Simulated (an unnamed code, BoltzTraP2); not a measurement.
## AcBr3: band edges, effective masses and transport

Aim: where do the bands of AcBr3 have their extrema, how heavy are electrons and holes, and what Seebeck coefficient follows?

Calculated with the unnamed code; DFT PBEsol, scalar-relativistic, plane waves, PAW.

The database entry behind the starting cell is an old determination (1948), so it need not match the best structure at ambient conditions.

### Step 1. The structure

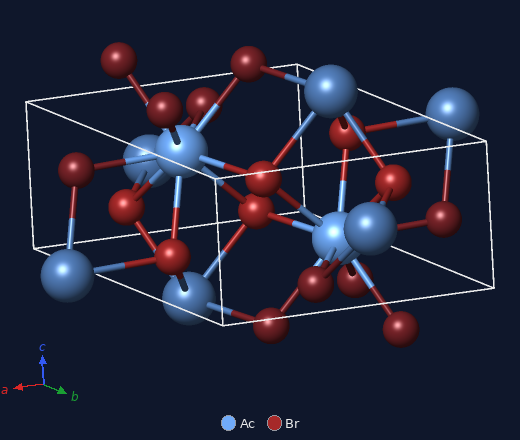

The starting structure, seen from a free direction (actinium blue, bromine red). Some periodic images of atoms are drawn too.

### Step 2. A first look on a coarse mesh

A coarse mesh with broad smearing shows cheaply whether there is a gap and how far the cell is from rest. The later settings follow from it.

input.yaml

```yaml
crystal:
  lattice:
    - [8.07, 0.0, 0.0]
    - [-4.035, 6.988825, 0.0]
    - [0.0, 0.0, 4.69]
  atoms:
    - { symbol: Ac, position: [0.333333, 0.666667, 0.25] }
    - { symbol: Ac, position: [0.666667, 0.333333, 0.75] }
    - { symbol: Br, position: [0.375, 0.292, 0.25] }
    - { symbol: Br, position: [0.083, 0.375, 0.75] }
    - { symbol: Br, position: [0.708, 0.083, 0.25] }
    - { symbol: Br, position: [0.625, 0.708, 0.75] }
    - { symbol: Br, position: [0.917, 0.625, 0.25] }
    - { symbol: Br, position: [0.292, 0.917, 0.75] }
kpoints:
  mp_grid: { grid: [3, 3, 4] }
hamiltonian:
  xc: pbesol
scf:
  occupations: { method: gaussian, width: 0.05 }
output:
  forces: true
  stress: true
  eigenvalues: true
```

Started as:

```console
$ dft run input.yaml --threads 4 --pin off --max-ram 9216MiB --backend cpu --events-out ev --progress --plain --runs-dir out
```

Numbers of over 12 decimals in the logs are rounded to 6 here.

Output:

```text
Warning: the atoms were moved onto the symmetric positions of the space group found under crystal.symmetry.tolerance 1.0e-5 (fractional; no operation is sought that the atoms, as they stand in a round, miss by more than twice it, and no atom is moved by as much as it), and the run uses the moved positions. Before a round's move an operation carried an atom to 8.07e-6 Å from where it should land, the largest such dist [...]
Engine: dft, aarch64-unknown-linux-gnu
Pseudopotentials: kind: paw
Pseudopotential: Ac, paw, valence charge 21, recommended cutoff 590 eV (normal), Ac.paw
Pseudopotential: Br, paw, valence charge 7, recommended cutoff 420 eV (normal), Br.paw
Functional definition: PBEsol
  exchange = pbesol_x
  correlation = pbesol_c
Crystal: 8 atoms, lattice volume = 264.515 Å³
Basis set: ecut = 590 eV, 8635 PW (Γ), exchange–correlation on 144×144×90 points (8 copies of the dense FFT grid, shifted against one another)
Bands: 51, of which v1, the nominal top of the filled ones, is band 42 counted from 1 (41 counted from 0)
Symmetry: 12 space group operations
Space group: P63/m (ITA 176), of the structure as read, at distance tolerance 6.4e-5 Å
k-points: 9 of 36
Non-local potential: Ac, projectors of the file, l = 0: 3, l = 1: 3, l = 2: 3, l = 3: 3
Non-local potential: Br, projectors of the file, l = 0: 2, l = 1: 2, l = 2: 2
PAW form: soft (Blöchl's): semilocal exchange-correlation on the pseudo side does not see the compensation charge
PAW frozen core: Ac, regenerated for the run's functional, and the local potential with it (the file was generated under x = pbe(κ = 0.804, μ = 0.219515), c = pbe(β = 0.066725))
PAW frozen core: Br, regenerated for the run's functional, and the local potential with it (the file was generated under x = pbe(κ = 0.804, μ = 0.219515), c = pbe(β = 0.066725))
PAW one-centre angular grid: Ac, 590 points (default); XC on 64 Gauss nodes
PAW one-centre angular grid: Br, 110 points (default); XC on 64 Gauss nodes
Initial density: superposition of atomic densities (chi_scale 0.1, normalization cell, long waves kept (reshape's long-wave potential 0.07 eV rms))
Initial wavefunctions: pseudopotential atomic-orbital guess
Functional: x = pbesol(κ = 0.804, μ = 0.123457), c = pbesol(β = 0.046)
SCF iter   1: F=—  HF=-48160.372138 eV  |F-HF|=—  |Δ(HF+E_count)|=         —  Δρ=6.12e-2  dr2=3.38e1  ethr=3.10e-3  ⟨swp⟩=18.3  Hψ=3241  notcnv=0
preconditioner: auto → Resta (q_TF=auto, 2.254 Å⁻¹)  ε∞=4.6  [insulator: Δε(μ)=1.896 eV  Ē_g=9.266 eV  σ=0.050 eV  W_gap=1.00  n_scr=56 (ndim 8)  ℏωp=17.7 eV  f_vac=0.064  D(μ)=0.00/eV (n_scr^D=0)  ε∞_Penn≈4.6]
SCF iter   2: F=—  HF=-48152.924244 eV  |F-HF|=—  |Δ(HF+E_count)|=    7.45e0  Δρ=1.51e-2  dr2=1.68e0  ethr=3.10e-3  ⟨swp⟩=8.7  Hψ=1529  notcnv=0  defer=39
SCF iter   3: F=—  HF=-48152.431257 eV  |F-HF|=—  |Δ(HF+E_count)|=   4.93e-1  Δρ=7.27e-3  dr2=3.31e-1  ethr=2.00e-3  ⟨swp⟩=6.0  Hψ=892  notcnv=0  defer=31
automatic band count: iteration 3 solves 50 bands in place of 51: the levels show a gap, and the empty bands left out lie too high to hold charge; the band table lists the bands solved (type scf.n_extra_bands for more)
SCF iter   4: F=—  HF=-48152.337845 eV  |F-HF|=—  |Δ(HF+E_count)|=   9.34e-2  Δρ=1.72e-3  dr2=1.16e-2  ethr=3.94e-4  ⟨swp⟩=8.1  Hψ=1042  notcnv=0  defer=17
automatic band count: iteration 4 solves 49 bands in place of 50: the levels show a gap, and the empty bands left out lie too high to hold charge; the band table lists the bands solved (type scf.n_extra_bands for more)
SCF iter   5: F=—  HF=-48152.343446 eV  |F-HF|=—  |Δ(HF+E_count)|=   5.60e-3  Δρ=4.04e-4  dr2=1.38e-3  ethr=1.38e-5  ⟨swp⟩=3.3  Hψ=762  notcnv=0  defer=15
SCF iter   6: F=—  HF=-48152.345104 eV  |F-HF|=—  |Δ(HF+E_count)|=   1.66e-3  Δρ=1.36e-4  dr2=9.76e-5  ethr=1.64e-6  ⟨swp⟩=2.0  Hψ=667  notcnv=0  defer=14
SCF iter   7: F=—  HF=-48152.345203 eV  |F-HF|=—  |Δ(HF+E_count)|=   9.81e-5  Δρ=5.27e-5  dr2=1.83e-5  ethr=1.16e-7  ⟨swp⟩=2.1  Hψ=718  notcnv=0  defer=6
automatic band count: iteration 7 solves 48 bands in place of 49: the levels show a gap, and the empty bands left out lie too high to hold charge; the band table lists the bands solved (type scf.n_extra_bands for more)
SCF iter   8: F=—  HF=-48152.345217 eV  |F-HF|=—  |Δ(HF+E_count)|=   1.39e-5  Δρ=1.56e-5  dr2=2.04e-6  ethr=2.18e-8  ⟨swp⟩=2.4  Hψ=719  notcnv=0  defer=6
SCF iter   9: F=-48152.345218 eV  HF=-48152.345218 eV  |F-HF|=2.95e-8  |Δ(HF+E_count)|=   1.19e-6  Δρ=2.89e-6  dr2=6.12e-8  ethr=1.19e-10  ⟨swp⟩=16.7  Hψ=3273  notcnv=0
SCF 1 converged in 9 iterations: F = -48152.345218 eV  dr2 = 6.12e-8
  greatest PAW one-centre occupation: 0.994 electrons in one spin orbital (limit 2), on the Ac atom at site 1 (counted from 0), in its partial waves of l = 2
SCF converged after 9 iterations
Free energy (F): -48152.345218 eV
Harris-Foulkes:  -48152.345218 eV  (|F-HF|=2.95e-8)
Internal energy: -48152.345218 eV  (E = F + TS)
E sigma→0 (E₀):  -48152.345218 eV
Fermi energy:    6.960834 eV
--- Per-component energies (eV) ---
  E_band       = -1541.011626
  E_kinetic    = 1592.813324
  E_local      = -9868.335991  (includes V_loc(G=0)·N_el)
  E_nonlocal   = 1690.792620
  E_hartree    = 3530.304132
  E_xc         = -2798.106120
  E_vxc        = -1072.427975  (∫ρ·V_xc dr)
  E_paw        = -36175.071345  (= ΣΔE_a)
  E_vpaw       = -944.481212  (= ΣTr[D̂ρ^β])
  E_aug_tail   = 0.001579  (compensation charges beyond the density's cutoff)
  E_ewald      = -6125.772656
  E_core_change = 1.029240  (= ΣΔE_core)
  E_smearing   = -0.000000  (= −TS)
  E_closure    = 0.000000  (closes the sum)
  Σ components = -48152.345218   (vs F -48152.345218, Δ=0.00e0)
--- Forces (eV/Å), atoms counted from 1 ---
  atom   1  Ac    -0.00000000     0.00000000     0.00000000
  atom   2  Ac     0.00000000    -0.00000000     0.00000000
  atom   3  Br     0.24668624     0.21374636     0.00000000
  atom   4  Br    -0.06176666     0.32050974     0.00000000
  atom   5  Br    -0.30845290     0.10676337     0.00000000
  atom   6  Br    -0.24668624    -0.21374636     0.00000000
  atom   7  Br     0.06176666    -0.32050974     0.00000000
  atom   8  Br     0.30845290    -0.10676337     0.00000000
  max |Σ_I F_I| component: 1.11e-16 eV/Å
--- Stress (GPa, compression-positive) ---
       -1.582685      -0.000000       0.000000
        0.000000      -1.582685       0.000000
        0.000000       0.000000      -1.593720
  P = ⅓ Tr σ = -1.5864 GPa (-15.864 kbar)
--- Band table (eV; the first three rows and the last of 9) ---
  k-point 0: bands = [... 38 lower, 4.4439, 5.0105, 5.0105, 5.0298, 8.8918, 9.6522, 9.6522, 9.6945, ... 2 higher]
  k-point 1: bands = [... 38 lower, 4.3105, 4.3518, 4.6865, 4.6865, 9.3596, 9.6438, 9.6438, 10.3055, ... 2 higher]
  k-point 2: bands = [... 38 lower, 4.5743, 4.5743, 4.5743, 4.5743, 10.3405, 10.3405, 10.3405, 10.3405, ... 2 higher]
  k-point 8: bands = [... 38 lower, 4.6697, 4.6697, 4.7076, 4.7076, 10.3840, 10.3840, 10.4261, 10.4261, ... 2 higher]
```

Elapsed: 5.5 s, on 4 threads of Arm Neoverse V2, shared host; peak memory 1.4 GiB; 18 s of CPU time.

A gap read on the k-mesh alone can miss the band edges.

Numbers from this step:

```
free energy                         : -48152.3452 eV
pressure                            : -1.586 GPa
energy per atom                     : -6019.0432 eV
volume per atom                     : 33.06 Å³/atom
VBM k                               : 0, 0, 0
CBM k                               : 0, 0, 0
gap on the ground-state mesh        : 3.862 eV
direct gap on the ground-state mesh : 3.862 eV
```

Force by atom:

```
atom  x (eV/Å)  y (eV/Å)  z (eV/Å)   size
 Ac1     0.000     0.000     0.000  0.000
 Ac2     0.000     0.000     0.000  0.000
 Br3     0.247     0.214     0.000  0.326
 Br4    -0.062     0.321     0.000  0.326
 Br5    -0.308     0.107     0.000  0.326
 Br6    -0.247    -0.214     0.000  0.326
 Br7     0.062    -0.321     0.000  0.326
 Br8     0.308    -0.107     0.000  0.326
```

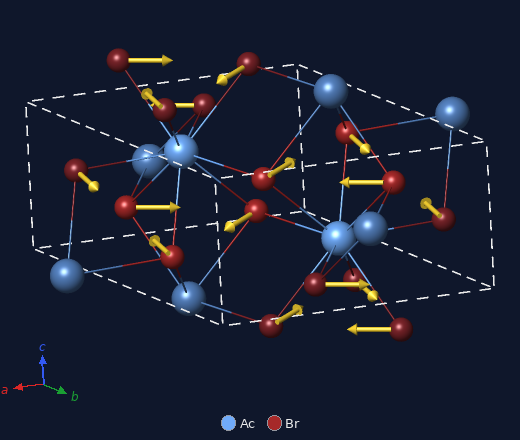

Force as arrows, the longest 0.326 eV/Å. Some periodic images of atoms are drawn too.

The cell starts stretched (-1.6 GPa), and the mesh shows a gap of 3.86 eV.

### Step 3. The cell as tabulated

The cell keeps its given size, so that the results do not carry the functional's error in volume. The ions relax in it.

input.yaml, the sections that differ from step 2:

```yaml
kpoints:
  mp_grid: { grid: [3, 3, 6] }
scf:
  occupations: { method: gaussian, width: 0.02 }
output:
  forces: true
  stress: true
  eigenvalues: true
  populations: true
  write_density: true
  write_potential: true
  elf: true
  volumetric_format: npy
relax:
  adjacent_minimum: "off"
  f_tol: 0.001
  max_steps: 60
# crystal, hamiltonian: as in step 2
```

Output:

```text
[...]
Warning: output.stress: scf.convergence.dr2_threshold = 1e-9 eV (the default of a walk held to its f_tol) is looser than the 8e-10 eV advised for a printed stress (1e-10 eV for each atom of the cell: 8). What an SCF threshold leaves in a stress goes as its square root, and in the free energy as the threshold itself, and one threshold admits the most on a small cell: [figures from the program's tests cut] Every solve  [...]
Ac: projections on atomic orbitals take those of the free atom [Xe 4f14] 5d10 5f0 6s2 6p6 6d1 7s2, of charge +0.00 (hamiltonian.pseudopotentials.projection_atoms); the dataset's partial waves leave at most 8.6e-6 of an orbital's norm unspanned inside its sphere
[...]
Crystal: 8 atoms, lattice volume = 264.515 Å³
Basis set: ecut = 590 eV, 8635 PW (Γ), exchange–correlation on 144×144×90 points (8 copies of the dense FFT grid, shifted against one another)
Bands: 51, of which v1, the nominal top of the filled ones, is band 42 counted from 1 (41 counted from 0)
Symmetry: 12 space group operations
[...]
k-points: 12 of 54
[...]
SCF iter   1: F=—  HF=-48160.373046 eV  |F-HF|=—  |Δ(HF+E_count)|=         —  Δρ=6.12e-2  dr2=3.38e1  ethr=3.10e-3  ⟨swp⟩=19.3  Hψ=4519  notcnv=0
[...]
SCF iter   9: F=-48152.345498 eV  HF=-48152.345498 eV  |F-HF|=2.18e-8  |Δ(HF+E_count)|=   1.20e-6  Δρ=2.97e-6  dr2=5.22e-8  ethr=1.19e-10  ⟨swp⟩=30.2  Hψ=7697  notcnv=0
SCF 1 converged in 9 iterations: F = -48152.345498 eV  dr2 = 5.22e-8
[...]
relax step   1: F+E_penalty+E_count = -48152.34549827 eV  Δ(F+E_penalty+E_count) = +0.000e0 eV  max|allowed force component| = 3.205e-1 eV/Å  Δτ_max = 0.0000 Å  (9 SCF iters, dr2 threshold 1.00e-7 eV, accepted)
[...]
iter 1 solved again at ethr=3.83e-5 eV; its pass at ethr=3.10e-3 eV (dr2=3.21e-2 eV) is discarded
[...]
SCF iter   5: F=-48152.428616 eV  HF=-48152.428612 eV  |F-HF|=3.44e-6  |Δ(HF+E_count)|=   2.09e-5  Δρ=1.70e-5  dr2=1.49e-6  ethr=7.64e-9  ⟨swp⟩=25.7  Hψ=7365  notcnv=0
SCF 2 converged in 5 iterations: F = -48152.428616 eV  dr2 = 1.49e-6
relax step   2: F+E_penalty+E_count = -48152.42861594 eV  Δ(F+E_penalty+E_count) = -8.312e-2 eV  max|allowed force component| = 4.518e-2 eV/Å  Δτ_max = 0.0971 Å  (5 SCF iters, dr2 threshold 6.42e-6 eV, accepted)
SCF iter   1: F=—  HF=-48152.430336 eV  |F-HF|=—  |Δ(HF+E_count)|=         —  Δρ=3.13e-4  dr2=3.89e-4  ethr=4.75e-6  ⟨swp⟩=4.1  Hψ=1491  notcnv=0  defer=29
[...]
SCF iter   5: F=-48152.430092 eV  HF=-48152.430092 eV  |F-HF|=2.09e-8  |Δ(HF+E_count)|=   7.71e-8  Δρ=1.73e-6  dr2=2.31e-8  ethr=1.52e-10  ⟨swp⟩=20.0  Hψ=5350  notcnv=0
SCF 3 converged in 5 iterations: F = -48152.430092 eV  dr2 = 2.31e-8
relax step   3: F+E_penalty+E_count = -48152.43009163 eV  Δ(F+E_penalty+E_count) = -1.476e-3 eV  max|allowed force component| = 1.151e-3 eV/Å  Δτ_max = 0.0111 Å  (5 SCF iters, dr2 threshold 1.28e-7 eV, accepted)
[...]
relax step   4: F+E_penalty+E_count = -48152.43009163 eV  Δ(F+E_penalty+E_count) = -6.985e-9 eV  max|allowed force component| = 1.149e-3 eV/Å  Δτ_max = 0.0000 Å  (3 SCF iters, accepted)
SCF iter   1: F=—  HF=-48152.430095 eV  |F-HF|=—  |Δ(HF+E_count)|=         —  Δρ=7.82e-6  dr2=1.45e-7  ethr=3.00e-9  ⟨swp⟩=2.8  Hψ=1234  notcnv=0
[...]
SCF iter   3: F=-48152.430093 eV  HF=-48152.430093 eV  |F-HF|=1.09e-10  |Δ(HF+E_count)|=   4.10e-9  Δρ=4.45e-7  dr2=5.32e-10  ethr=1.19e-12  ⟨swp⟩=11.9  Hψ=4819  notcnv=0
SCF 5 converged in 3 iterations: F = -48152.430093 eV  dr2 = 5.32e-10
relax step   5: F+E_penalty+E_count = -48152.43009265 eV  Δ(F+E_penalty+E_count) = -1.017e-6 eV  max|allowed force component| = 4.133e-5 eV/Å  Δτ_max = 0.0003 Å  (3 SCF iters, accepted)
SCF converged after 3 iterations
Free energy (F): -48152.430093 eV
[...]
Internal energy: -48152.430093 eV  (E = F + TS)
E sigma→0 (E₀):  -48152.430093 eV
Fermi energy:    7.009444 eV
[...]
--- Forces (eV/Å), atoms counted from 1 ---
  atom   1  Ac    -0.00000000     0.00000000     0.00000000
  atom   2  Ac     0.00000000    -0.00000000     0.00000000
  atom   3  Br     0.00002794    -0.00003160     0.00000000
  atom   4  Br     0.00004133     0.00000840     0.00000000
  atom   5  Br     0.00001339     0.00004000     0.00000000
  atom   6  Br    -0.00002794     0.00003160     0.00000000
  atom   7  Br    -0.00004133    -0.00000840     0.00000000
  atom   8  Br    -0.00001339    -0.00004000     0.00000000
  max |Σ_I F_I| component: 3.46e-18 eV/Å
--- Stress (GPa, compression-positive) ---
       -0.330178       0.000000       0.000000
       -0.000000      -0.330178       0.000000
        0.000000       0.000000      -0.585004
  P = ⅓ Tr σ = -0.4151 GPa (-4.151 kbar)
--- Band table (eV; the first three rows and the last of 12) ---
  k-point 0: bands = [... 38 lower, 4.4781, 4.9399, 4.9989, 4.9989, 9.0199, 9.6353, 9.6353, 9.7746, ... 5 higher]
  k-point 1: bands = [... 38 lower, 4.4384, 4.4879, 4.8380, 4.8380, 9.2208, 9.5997, 9.5997, 10.2247, ... 5 higher]
  k-point 2: bands = [... 38 lower, 4.3309, 4.3309, 4.6279, 4.6279, 9.6932, 9.8291, 9.8291, 10.3780, ... 5 higher]
  k-point 11: bands = [... 38 lower, 4.5777, 4.5777, 4.6954, 4.6954, 10.3637, 10.3637, 10.4210, 10.4210, ... 5 higher]
--- Relaxed structure (5 steps of the walk, 5 accepted, 0 SCFs on fresh bases) ---
  F+E_penalty+E_count = -48152.43009265 eV   max|allowed force component| = 4.133e-5 eV/Å
  atoms:
    - { symbol: Ac, position: [0.333333, 0.666667, 0.25] }
    - { symbol: Ac, position: [0.666667, 0.333333, 0.75] }
    - { symbol: Br, position: [0.386838, 0.301080, 0.25] }
    - { symbol: Br, position: [0.085758, 0.386838, 0.75] }
    - { symbol: Br, position: [0.698920, 0.085758, 0.25] }
    - { symbol: Br, position: [0.613162, 0.698920, 0.75] }
    - { symbol: Br, position: [0.914242, 0.613162, 0.25] }
    - { symbol: Br, position: [0.301080, 0.914242, 0.75] }
--- Löwdin populations: 8 sites ---
  site symbol       q [e]
     0     Ac     20.8879
     1     Ac     20.8879
     2     Br      7.0124
     3     Br      7.0124
     4     Br      7.0124
     5     Br      7.0124
     6     Br      7.0124
     7     Br      7.0124
  spilling = 0.001783 (of n_electrons = 84.000000)
```

Elapsed: 24 s, on 4 threads; peak memory 1.4 GiB; 91 s of CPU time.

Relaxation path:

```
step  energy less that of the first step (eV)  largest force component (eV/Å)
   1                                   0.0000                          0.3205
   2                                  -0.0831                          0.0452
   3                                  -0.0846                          0.0012
   4                                  -0.0846                          0.0011
   5                                  -0.0846                          0.0000
```

The run keeps the 12 symmetry operations that it works with, so distortions that break them were not tested.

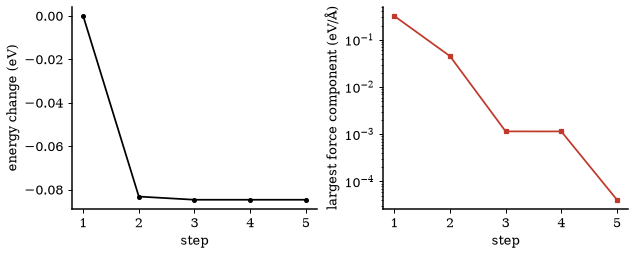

Energy and largest force along the relaxation.

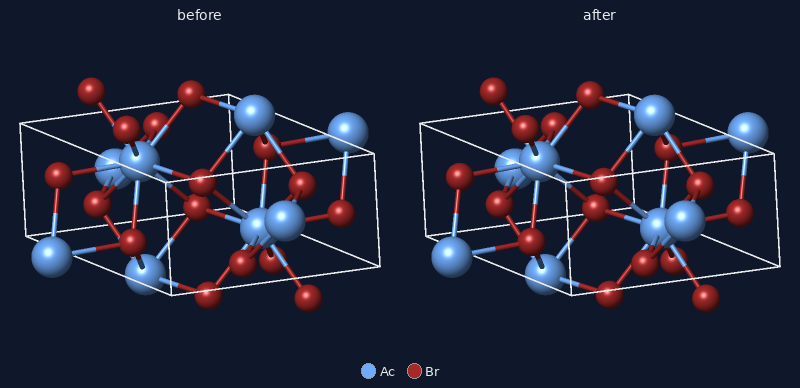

Before and after, at one scale.

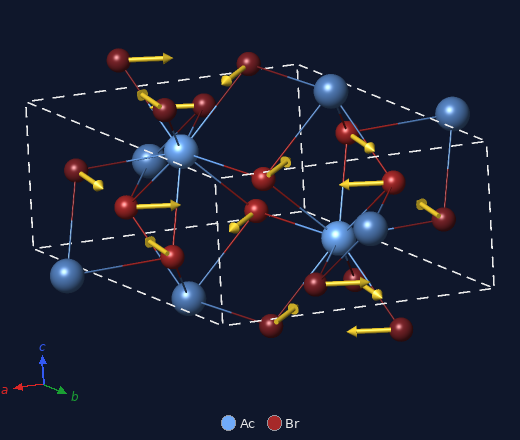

Displacements in the relaxation, exaggerated; the longest in the cell stands for 0.09 Å. Some periodic images of atoms are drawn too.

The atoms that moved most (Å):

```
atom      dx      dy     dz  length
 Br7   0.026  -0.083  0.000   0.087
 Br5  -0.084   0.019  0.000   0.087
 Br3   0.059   0.063  0.000   0.087
 Br4  -0.026   0.083  0.000   0.087
 Br8   0.084  -0.019  0.000   0.087
 Br6  -0.059  -0.063  0.000   0.087
```

Numbers from this step:

- free energy: -48152.4301 eV
- pressure: -0.4151 GPa
- energy per atom: -6019.0538 eV
- gap on the ground-state mesh: 4.021 eV
- direct gap on the ground-state mesh: 4.021 eV

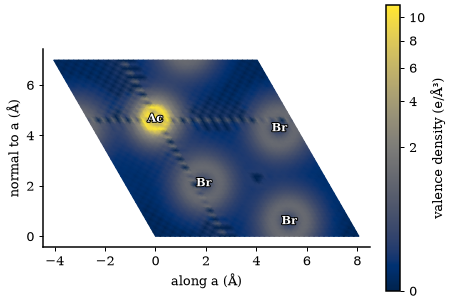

Valence density in the ab plane at fractional z = 0.250, with atoms of Ac and Br within 0.2 Å of it. It is the smooth field of the valence electrons, not physical close to the nuclei. The colour scale is stretched toward low values.

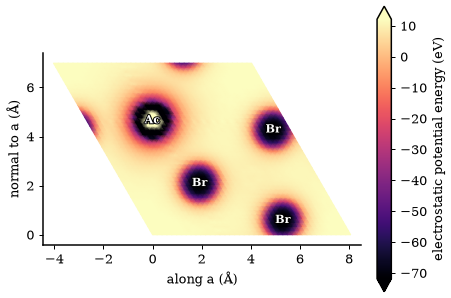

Electrostatic potential energy in the ab plane at fractional z = 0.250, with atoms of Ac and Br within 0.2 Å of it. With pseudopotentials it is smooth inside the atoms' cores, unlike the true potential.

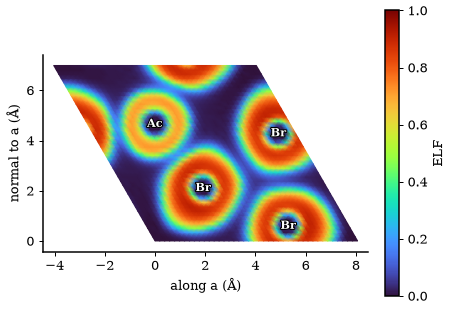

ELF in the ab plane at fractional z = 0.250, with atoms of Ac and Br within 0.2 Å of it. It is the smooth field of the valence electrons, not physical close to the nuclei.

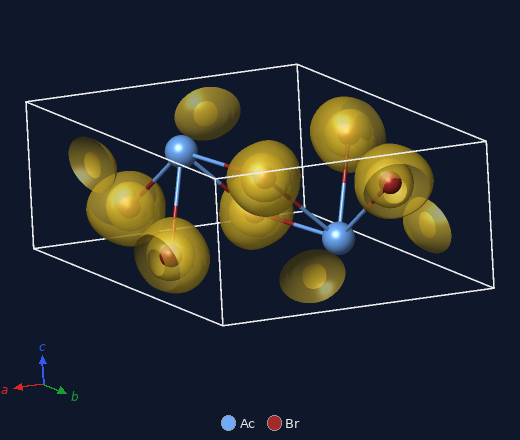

Surface of ELF = 0.83.

The relaxation ends 11 meV an atom lower, with a largest force component of 4.1e-5 eV/Å.

[end of part 1 of 4]

[Launcher and loader lines and one remark on files are left out of these logs.]

[Logs are printed without paths, hosts, clocks, repeated set-up lines and the standing remarks that a program may print on its own settings, such as how far it seeks lower states.]

[Hosts, paths, dates, database ids (printed as entryN), source tags and the programs' standing remarks are cut or masked in the printed files.]
